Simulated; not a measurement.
# Molecular dynamics, with input and output: WC (part 1 of 3)

WC (slab, 16 atoms in the cell), computed with DFT LDA, scalar-relativistic, plane waves, PAW, PAW set soft_1, no spin polarisation.

The structure derives from an entry of the Crystallography Open Database. One setting was made poor on purpose. The input holds or restrains some coordinates. It belongs to a series of runs on one base structure; here: dynamics from the start.

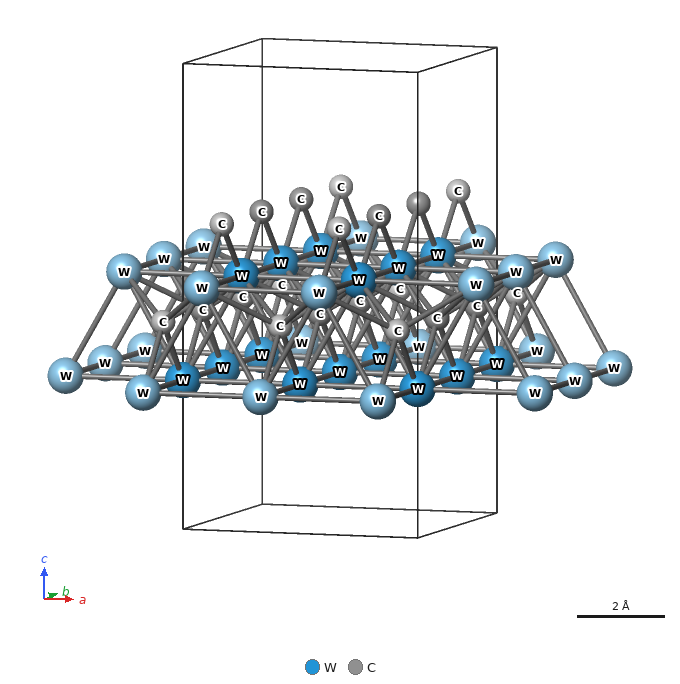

*The input geometry (ball-and-stick view of the cell of the calculation, with the vacuum cut short, seen slightly off an axis; neighbours outside the cell are drawn fainter). An atom can appear more than once, as a periodic image.*

**The input**
```yaml
accuracy: low
crystal:
  lattice:
    - [5.72978, 0.0, 0.0]
    - [0.0, 5.61934, 0.0]
    - [0.0, 0.0, 15.135113]
  atoms:
    - { symbol: W, position: [0.0, 0.0, 0.0660715] }
    - { symbol: C, position: [0.5, 0.25, 0.16472923] }
    - { symbol: W, position: [0.25, 0.0, 0.22931652] }
    - { symbol: C, position: [0.25, 0.25, 0.31819821] }
    - { symbol: W, position: [0.0, 0.5, 0.0660715] }
    - { symbol: C, position: [0.5, 0.75, 0.16472923] }
    - { symbol: W, position: [0.25, 0.5, 0.22931652] }
    - { symbol: C, position: [0.25, 0.75, 0.31819821] }
    - { symbol: W, position: [0.5, 0.0, 0.0660715] }
    - { symbol: C, position: [1.0, 0.25, 0.16472923] }
    - { symbol: W, position: [0.75, 0.0, 0.22931652] }
    - { symbol: C, position: [0.75, 0.25, 0.31819821] }
    - { symbol: W, position: [0.5, 0.5, 0.0660715] }
    - { symbol: C, position: [1.0, 0.75, 0.16472923] }
    - { symbol: W, position: [0.75, 0.5, 0.22931652] }
    - { symbol: C, position: [0.75, 0.75, 0.31819821] }
basis:
  ecutwfc: 420.0
kpoints:
  mp_grid: { grid: [2, 2, 1] }
hamiltonian:
  xc: lda
  pseudopotentials: { kind: paw, paw: { folder: soft_1 } }
scf:
  occupations: { method: fermi_dirac, width: 0.1 }
  lower_state_search: "off"
  max_iter: 92
md:
  timestep: 1
  n_steps: 200
  ensemble: nvt_nose_hoover
  temperature: 750.0
  initial_velocities: maxwell_boltzmann
  seed: 243849
  nose_hoover: { tau: 10.0, chain_length: 1 }
  constraints: [{ sites: [0, 4, 8, 12] }]
```

Launch command:
```bash
dft run input.yaml --threads 1 --pin off --max-ram 3072MiB --backend cpu --events-out ev --progress --plain --runs-dir out
```

**Log**
```
Warning: md: disabling space-group detection — thermal motion breaks the input geometry's symmetry, so no spatial operation reduces the k-mesh or symmetrises the density; time reversal is kept, so that k and −k are solved as one point where they differ and the mesh holds both, and exact exchange and, on two spinor components, a DFT+U term hold to it where the run has them: on two components no moment then forms, and a state that bears one, which a typed moment (crystal.atoms[].spin; refused beside efield: under a hybrid functional) reaches, can lie lower, under hf by electronvolts; crystal.symmetry.detect: false (a key that needs symmetry detection or time reversal refuses this as the deck is read) with time_reversal: false beside it drops time reversal too
Warning: [file] the record states the generating functional pbe (its physics header spells it `PBE`), which answers neither for hamiltonian.xc's functional nor for the lda family's — results may be inconsistent (PPs are generated against a specific XC)
Warning: [file] the record states the generating functional pbe (its physics header spells it `PBE`), which answers neither for hamiltonian.xc's functional nor for the lda family's — results may be inconsistent (PPs are generated against a specific XC)
Engine: dft, aarch64-unknown-linux-gnu
Pseudopotentials: kind: paw
Pseudopotential: W, paw, valence charge 14, recommended cutoff 420 eV (normal), [file]
Pseudopotential: C, paw, valence charge 4, recommended cutoff 420 eV (normal), [file]
Functional definition: SPW92
  exchange = slater_x
  correlation = pw_c
Crystal: 16 atoms, lattice volume = 487.314 Å³
Basis set: ecut = 420 eV, 9535 PW (Γ)
Bands: 88, of which v1, the nominal top of the filled ones, is band 72 counted from 1 (71 counted from 0)
Symmetry: 1 space group operations
k-points: 4
Non-local potential: W, projectors of the file, l = 0: 3, l = 1: 2, l = 2: 2, l = 3: 1
Non-local potential: C, projectors of the file, l = 0: 2, l = 1: 2, l = 2: 1
PAW form: soft (Blöchl's): semilocal exchange-correlation on the pseudo side does not see the compensation charge
PAW frozen core: W, regenerated for the run's functional, and the local potential with it (the file was generated under x = pbe(κ = 0.804, μ = 0.2195149727645171), c = pbe(β = 0.06672455060314922))
PAW frozen core: C, regenerated for the run's functional, and the local potential with it (the file was generated under x = pbe(κ = 0.804, μ = 0.2195149727645171), c = pbe(β = 0.06672455060314922))
PAW one-centre angular grid: W, 590 points (default); XC on 64 Gauss nodes
PAW one-centre angular grid: C, 110 points (default); XC on 64 Gauss nodes
Initial density: superposition of atomic densities (neutral atoms: chi_scale 0, normalization atom)
Initial wavefunctions: pseudopotential atomic-orbital guess
Functional: x = slater, c = lda
SCF iter   1: F=—  HF=-82978.804449 eV  |F-HF|=—  |Δ(HF+E_count)|=         —  Δρ=9.37e-2  dr2=1.98e2  ethr=3.10e-3  ⟨swp⟩=8.8  Hψ=1792  notcnv=0
preconditioner: auto → LDOS  [metal: Δε(μ)=0.073 eV  Ē_g=7.360 eV  σ=0.100 eV  W_gap=0.18  n_scr=76 (ndim 8)  ℏωp=15.0 eV  f_vac=0.512  D(μ)=10.55/eV (n_scr^D=56)  β→1.0]
SCF iter   2: F=—  HF=-82969.429265 eV  |F-HF|=—  |Δ(HF+E_count)|=    9.38e0  Δρ=6.10e-2  dr2=5.13e1  ethr=3.10e-3  ⟨swp⟩=5.0  Hψ=1030  notcnv=0  defer=1
SCF iter   3: F=—  HF=-82963.076459 eV  |F-HF|=—  |Δ(HF+E_count)|=    6.35e0  Δρ=1.07e-2  dr2=1.23e0  ethr=3.10e-3  ⟨swp⟩=4.2  Hψ=906  notcnv=0
SCF iter   4: F=—  HF=-82962.765024 eV  |F-HF|=—  |Δ(HF+E_count)|=   3.11e-1  Δρ=3.23e-3  dr2=4.69e-2  ethr=8.55e-4  ⟨swp⟩=3.2  Hψ=694  notcnv=0
SCF iter   5: F=—  HF=-82962.765123 eV  |F-HF|=—  |Δ(HF+E_count)|=   9.87e-5  Δρ=1.33e-3  dr2=2.27e-2  ethr=3.26e-5  ⟨swp⟩=3.0  Hψ=749  notcnv=0
SCF iter   6: F=—  HF=-82962.762772 eV  |F-HF|=—  |Δ(HF+E_count)|=   2.35e-3  Δρ=5.32e-4  dr2=1.67e-3  ethr=1.58e-5  ⟨swp⟩=2.0  Hψ=496  notcnv=0
SCF iter   7: F=—  HF=-82962.762894 eV  |F-HF|=—  |Δ(HF+E_count)|=   1.23e-4  Δρ=2.03e-4  dr2=1.58e-4  ethr=1.16e-6  ⟨swp⟩=2.5  Hψ=670  notcnv=0
SCF iter   8: F=—  HF=-82962.762892 eV  |F-HF|=—  |Δ(HF+E_count)|=   1.72e-6  Δρ=7.08e-5  dr2=2.26e-5  ethr=1.10e-7  ⟨swp⟩=2.8  Hψ=685  notcnv=0
SCF iter   9: F=—  HF=-82962.762898 eV  |F-HF|=—  |Δ(HF+E_count)|=   6.01e-6  Δρ=2.06e-5  dr2=1.36e-6  ethr=1.57e-8  ⟨swp⟩=2.0  Hψ=513  notcnv=0
SCF iter  10: F=—  HF=-82962.762925 eV  |F-HF|=—  |Δ(HF+E_count)|=   2.70e-5  Δρ=6.69e-6  dr2=2.48e-7  ethr=9.46e-10  ⟨swp⟩=2.5  Hψ=662  notcnv=0
SCF iter  11: F=—  HF=-82962.762926 eV  |F-HF|=—  |Δ(HF+E_count)|=   1.33e-7  Δρ=1.89e-6  dr2=2.11e-8  ethr=1.73e-10  ⟨swp⟩=2.5  Hψ=572  notcnv=0
SCF iter  12: F=-82962.762926 eV  HF=-82962.762926 eV  |F-HF|=1.53e-9  |Δ(HF+E_count)|=   9.21e-9  Δρ=6.79e-7  dr2=4.01e-9  ethr=1.11e-11  ⟨swp⟩=5.0  Hψ=1191  notcnv=0
SCF 1 converged in 12 iterations: F = -82962.762926 eV  dr2 = 4.01e-9
  greatest PAW one-centre occupation: 0.999 electrons in one spin orbital (limit 2), on the W atom at site 6 (counted from 0), in its partial waves of l = 0
md step     0: t =     0.00 fs  T =   750.0 K  F+E_penalty+E_count = -82962.76292553 eV  E_kin = 1.163340 eV  conserved = -82961.59958554 eV  (12 SCF iters)
Initial density: handed on by an earlier stage of this run
Initial wavefunctions: those handed on with the density
iter 1 solved again at ethr=9.59e-6 eV; its pass at ethr=3.10e-3 eV (dr2=1.38e-2 eV) is discarded
SCF iter   1: F=—  HF=-82962.757998 eV  |F-HF|=—  |Δ(HF+E_count)|=         —  Δρ=1.29e-3  dr2=1.16e-2  ethr=9.59e-6  ⟨swp⟩=2.8  Hψ=1794  notcnv=0
preconditioner: auto → LDOS  [metal: Δε(μ)=0.185 eV  Ē_g=6.249 eV  σ=0.100 eV  W_gap=0.37  n_scr=76 (ndim 8)  ℏωp=15.0 eV  f_vac=0.522  D(μ)=13.15/eV (n_scr^D=76)  β→1.0]
SCF iter   2: F=—  HF=-82962.757192 eV  |F-HF|=—  |Δ(HF+E_count)|=   8.05e-4  Δρ=1.02e-3  dr2=1.02e-2  ethr=8.05e-6  ⟨swp⟩=2.0  Hψ=598  notcnv=0
SCF iter   3: F=—  HF=-82962.755035 eV  |F-HF|=—  |Δ(HF+E_count)|=   2.16e-3  Δρ=1.87e-4  dr2=3.75e-4  ethr=7.08e-6  ⟨swp⟩=2.0  Hψ=519  notcnv=0
SCF iter   4: F=—  HF=-82962.754970 eV  |F-HF|=—  |Δ(HF+E_count)|=   6.48e-5  Δρ=5.31e-5  dr2=1.60e-5  ethr=2.60e-7  ⟨swp⟩=3.0  Hψ=619  notcnv=0
SCF iter   5: F=—  HF=-82962.754980 eV  |F-HF|=—  |Δ(HF+E_count)|=   9.34e-6  Δρ=2.19e-5  dr2=3.12e-6  ethr=1.11e-8  ⟨swp⟩=2.0  Hψ=605  notcnv=0
SCF iter   6: F=—  HF=-82962.755000 eV  |F-HF|=—  |Δ(HF+E_count)|=   2.02e-5  Δρ=9.05e-6  dr2=5.35e-7  ethr=2.17e-9  ⟨swp⟩=2.8  Hψ=654  notcnv=0
SCF iter   7: F=—  HF=-82962.755000 eV  |F-HF|=—  |Δ(HF+E_count)|=   2.17e-7  Δρ=3.60e-6  dr2=8.31e-8  ethr=3.72e-10  ⟨swp⟩=2.8  Hψ=694  notcnv=0
SCF iter   8: F=-82962.755000 eV  HF=-82962.755000 eV  |F-HF|=4.21e-9  |Δ(HF+E_count)|=   1.69e-8  Δρ=1.29e-6  dr2=7.38e-9  ethr=1.11e-11  ⟨swp⟩=5.2  Hψ=1330  notcnv=0
SCF 2 converged in 8 iterations: F = -82962.755000 eV  dr2 = 7.38e-9
  greatest PAW one-centre occupation: 0.999 electrons in one spin orbital (limit 2), on the W atom at site 14 (counted from 0), in its partial waves of l = 0
md step     1: t =     1.00 fs  T =   744.9 K  F+E_penalty+E_count = -82962.75500021 eV  E_kin = 1.155446 eV  conserved = -82961.59957380 eV  (8 SCF iters)
[... from here on the SCF iterations and repeated set-up lines of each step are left out, up to the last step ...]
md step     2: t =     2.00 fs  T =   730.5 K  F+E_penalty+E_count = -82962.73242291 eV  E_kin = 1.133135 eV  conserved = -82961.59951739 eV  (8 SCF iters)
md step     3: t =     3.00 fs  T =   707.7 K  F+E_penalty+E_count = -82962.69613278 eV  E_kin = 1.097756 eV  conserved = -82961.59941839 eV  (8 SCF iters)
md step     4: t =     4.00 fs  T =   677.9 K  F+E_penalty+E_count = -82962.64772252 eV  E_kin = 1.051498 eV  conserved = -82961.59928046 eV  (8 SCF iters)
md step     5: t =     5.00 fs  T =   642.9 K  F+E_penalty+E_count = -82962.58935343 eV  E_kin = 0.997201 eV  conserved = -82961.59910956 eV  (4 SCF iters)
md step     6: t =     6.00 fs  T =   604.8 K  F+E_penalty+E_count = -82962.52364374 eV  E_kin = 0.938136 eV  conserved = -82961.59891346 eV  (3 SCF iters)
md step     7: t =     7.00 fs  T =   565.9 K  F+E_penalty+E_count = -82962.45353884 eV  E_kin = 0.877802 eV  conserved = -82961.59870121 eV  (3 SCF iters)
md step     8: t =     8.00 fs  T =   528.5 K  F+E_penalty+E_count = -82962.38217272 eV  E_kin = 0.819743 eV  conserved = -82961.59848336 eV  (3 SCF iters)
md step     9: t =     9.00 fs  T =   494.8 K  F+E_penalty+E_count = -82962.31272724 eV  E_kin = 0.767418 eV  conserved = -82961.59827027 eV  (3 SCF iters)
md step    10: t =    10.00 fs  T =   466.8 K  F+E_penalty+E_count = -82962.24829528 eV  E_kin = 0.724133 eV  conserved = -82961.59807273 eV  (8 SCF iters)
md step    11: t =    11.00 fs  T =   446.8 K  F+E_penalty+E_count = -82962.19175232 eV  E_kin = 0.692998 eV  conserved = -82961.59790218 eV  (3 SCF iters)
md step    12: t =    12.00 fs  T =   436.4 K  F+E_penalty+E_count = -82962.14563818 eV  E_kin = 0.676938 eV  conserved = -82961.59776840 eV  (3 SCF iters)
md step    13: t =    13.00 fs  T =   437.6 K  F+E_penalty+E_count = -82962.11205057 eV  E_kin = 0.678702 eV  conserved = -82961.59767871 eV  (3 SCF iters)
md step    14: t =    14.00 fs  T =   451.8 K  F+E_penalty+E_count = -82962.09255287 eV  E_kin = 0.700857 eV  conserved = -82961.59763796 eV  (3 SCF iters)
md step    15: t =    15.00 fs  T =   480.8 K  F+E_penalty+E_count = -82962.08809860 eV  E_kin = 0.745750 eV  conserved = -82961.59764788 eV  (3 SCF iters)
md step    16: t =    16.00 fs  T =   525.7 K  F+E_penalty+E_count = -82962.09897615 eV  E_kin = 0.815398 eV  conserved = -82961.59770637 eV  (3 SCF iters)
md step    17: t =    17.00 fs  T =   587.5 K  F+E_penalty+E_count = -82962.12478084 eV  E_kin = 0.911278 eV  conserved = -82961.59780657 eV  (3 SCF iters)
md step    18: t =    18.00 fs  T =   666.6 K  F+E_penalty+E_count = -82962.16442287 eV  E_kin = 1.033998 eV  conserved = -82961.59793755 eV  (3 SCF iters)
md step    19: t =    19.00 fs  T =   762.6 K  F+E_penalty+E_count = -82962.21618418 eV  E_kin = 1.182827 eV  conserved = -82961.59808489 eV  (3 SCF iters)
md step    20: t =    20.00 fs  T =   873.7 K  F+E_penalty+E_count = -82962.27783835 eV  E_kin = 1.355139 eV  conserved = -82961.59823071 eV  (8 SCF iters)
md step    21: t =    21.00 fs  T =   996.6 K  F+E_penalty+E_count = -82962.34684531 eV  E_kin = 1.545839 eV  conserved = -82961.59835553 eV  (4 SCF iters)
md step    22: t =    22.00 fs  T =  1126.3 K  F+E_penalty+E_count = -82962.42062543 eV  E_kin = 1.746959 eV  conserved = -82961.59843946 eV  (3 SCF iters)
md step    23: t =    23.00 fs  T =  1255.7 K  F+E_penalty+E_count = -82962.49690259 eV  E_kin = 1.947671 eV  conserved = -82961.59846449 eV  (4 SCF iters)
md step    24: t =    24.00 fs  T =  1376.4 K  F+E_penalty+E_count = -82962.57408326 eV  E_kin = 2.134973 eV  conserved = -82961.59841602 eV  (4 SCF iters)
md step    25: t =    25.00 fs  T =  1479.7 K  F+E_penalty+E_count = -82962.65161461 eV  E_kin = 2.295188 eV  conserved = -82961.59828402 eV  (4 SCF iters)
md step    26: t =    26.00 fs  T =  1557.7 K  F+E_penalty+E_count = -82962.73025000 eV  E_kin = 2.416134 eV  conserved = -82961.59806493 eV  (3 SCF iters)
md step    27: t =    27.00 fs  T =  1605.0 K  F+E_penalty+E_count = -82962.81215704 eV  E_kin = 2.489498 eV  conserved = -82961.59775703 eV  (3 SCF iters)
md step    28: t =    28.00 fs  T =  1619.9 K  F+E_penalty+E_count = -82962.90083512 eV  E_kin = 2.512660 eV  conserved = -82961.59736491 eV  (4 SCF iters)
md step    29: t =    29.00 fs  T =  1604.9 K  F+E_penalty+E_count = -82963.00085404 eV  E_kin = 2.489329 eV  conserved = -82961.59689765 eV  (4 SCF iters)
md step    30: t =    30.00 fs  T =  1565.8 K  F+E_penalty+E_count = -82963.11746224 eV  E_kin = 2.428729 eV  conserved = -82961.59636438 eV  (8 SCF iters)
md step    31: t =    31.00 fs  T =  1510.9 K  F+E_penalty+E_count = -82963.25612683 eV  E_kin = 2.343580 eV  conserved = -82961.59578382 eV  (4 SCF iters)
md step    32: t =    32.00 fs  T =  1449.0 K  F+E_penalty+E_count = -82963.42205227 eV  E_kin = 2.247565 eV  conserved = -82961.59518443 eV  (4 SCF iters)
md step    33: t =    33.00 fs  T =  1388.0 K  F+E_penalty+E_count = -82963.61969640 eV  E_kin = 2.152972 eV  conserved = -82961.59460529 eV  (4 SCF iters)
md step    34: t =    34.00 fs  T =  1333.8 K  F+E_penalty+E_count = -82963.85225537 eV  E_kin = 2.068941 eV  conserved = -82961.59411210 eV  (4 SCF iters)
md step    35: t =    35.00 fs  T =  1289.6 K  F+E_penalty+E_count = -82964.12099764 eV  E_kin = 2.000382 eV  conserved = -82961.59381813 eV  (4 SCF iters)
md step    36: t =    36.00 fs  T =  1255.4 K  F+E_penalty+E_count = -82964.42421288 eV  E_kin = 1.947273 eV  conserved = -82961.59391541 eV  (4 SCF iters)
md step    37: t =    37.00 fs  T =  1227.5 K  F+E_penalty+E_count = -82964.75548492 eV  E_kin = 1.903976 eV  conserved = -82961.59471002 eV  (4 SCF iters)
md step    38: t =    38.00 fs  T =  1198.1 K  F+E_penalty+E_count = -82965.10111375 eV  E_kin = 1.858396 eV  conserved = -82961.59663778 eV  (4 SCF iters)
md step    39: t =    39.00 fs  T =  1154.9 K  F+E_penalty+E_count = -82965.43695639 eV  E_kin = 1.791318 eV  conserved = -82961.60018797 eV  (4 SCF iters)
md step    40: t =    40.00 fs  T =  1081.4 K  F+E_penalty+E_count = -82965.72620364 eV  E_kin = 1.677324 eV  conserved = -82961.60559406 eV  (8 SCF iters)
md step    41: t =    41.00 fs  T =   960.7 K  F+E_penalty+E_count = -82965.92209048 eV  E_kin = 1.490225 eV  conserved = -82961.61218821 eV  (5 SCF iters)
md step    42: t =    42.00 fs  T =   784.3 K  F+E_penalty+E_count = -82965.98198399 eV  E_kin = 1.216551 eV  conserved = -82961.61774657 eV  (5 SCF iters)
md step    43: t =    43.00 fs  T =   564.8 K  F+E_penalty+E_count = -82965.89611999 eV  E_kin = 0.876073 eV  conserved = -82961.61898307 eV  (5 SCF iters)
md step    44: t =    44.00 fs  T =   345.8 K  F+E_penalty+E_count = -82965.71848396 eV  E_kin = 0.536325 eV  conserved = -82961.61420943 eV  (5 SCF iters)
md step    45: t =    45.00 fs  T =   191.3 K  F+E_penalty+E_count = -82965.56553773 eV  E_kin = 0.296773 eV  conserved = -82961.60683868 eV  (5 SCF iters)
md step    46: t =    46.00 fs  T =   148.9 K  F+E_penalty+E_count = -82965.55308479 eV  E_kin = 0.231022 eV  conserved = -82961.60398339 eV  (5 SCF iters)
md step    47: t =    47.00 fs  T =   211.1 K  F+E_penalty+E_count = -82965.70940141 eV  E_kin = 0.327402 eV  conserved = -82961.60834424 eV  (4 SCF iters)
md step    48: t =    48.00 fs  T =   319.6 K  F+E_penalty+E_count = -82965.96091536 eV  E_kin = 0.495675 eV  conserved = -82961.61548555 eV  (4 SCF iters)
md step    49: t =    49.00 fs  T =   410.3 K  F+E_penalty+E_count = -82966.20456456 eV  E_kin = 0.636450 eV  conserved = -82961.62043492 eV  (4 SCF iters)
md step    50: t =    50.00 fs  T =   450.1 K  F+E_penalty+E_count = -82966.37693949 eV  E_kin = 0.698179 eV  conserved = -82961.62203341 eV  (8 SCF iters)
md step    51: t =    51.00 fs  T =   439.5 K  F+E_penalty+E_count = -82966.46686149 eV  E_kin = 0.681693 eV  conserved = -82961.62150476 eV  (4 SCF iters)
```

Timing: the LDA dynamics run behind this (16 atoms in its input) took 17 min of wall time on one thread of Arm Neoverse V2, with a peak memory of 0.74 GiB. The host was shared, so the time is rough. The program was a development build.
